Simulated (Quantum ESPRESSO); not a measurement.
# Infrared spectrum of CsI from first principles

CsI, cubic, space group Pm3̄m (No. 221), with a = 4.508 Å. The modes were computed with PBEsol in Quantum ESPRESSO (a plane-wave cutoff of 952 eV and 4 × 4 × 4 k-points), at the computed lattice constants. Each line is drawn with a width of 4 cm⁻¹, chosen for the plot; the lines are those of transverse modes, and the longitudinal ones of polar modes lie higher.

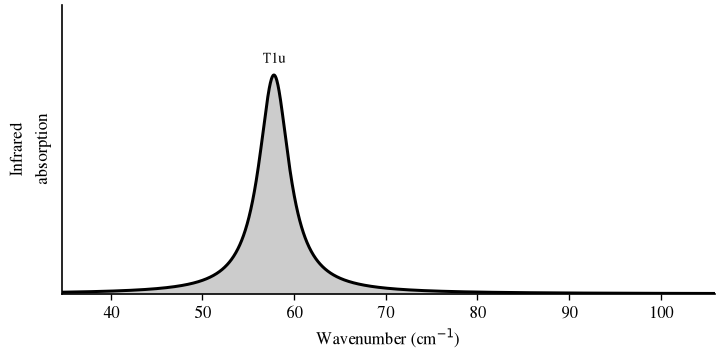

With two atoms in the primitive cell there are 3 optical modes. The two transverse ones lie at 57.8 cm⁻¹; the longitudinal one is lifted by its electric field.

Wall times in the study that this comes from, which may hold more runs than are used here (PBEsol, CsI, 2 atoms, k-mesh 4×4×4, cutoff 70 Ry), on shared hosts:

| program | run | q-mesh | hardware | wall time |
| --- | --- | --- | --- | --- |
| Quantum ESPRESSO's pw.x | SCF | – | 2 MPI ranks of Intel Xeon Platinum 8488C (Sapphire Rapids) | 6.5 s |
| Quantum ESPRESSO's ph.x | phonons by linear response | 2×2×2 | 2 MPI ranks of Intel Xeon Platinum 8488C (Sapphire Rapids) | 4.6 min |
| Quantum ESPRESSO's dynmat.x | zone-centre modes, IR and Raman | – | 1 thread of Intel Xeon Platinum 8488C (Sapphire Rapids) | 0.62 s |

Each time is that of one step. Some steps read the files of earlier runs, which need not all be listed here.

[This study's Quantum ESPRESSO runs used version 7.5.]
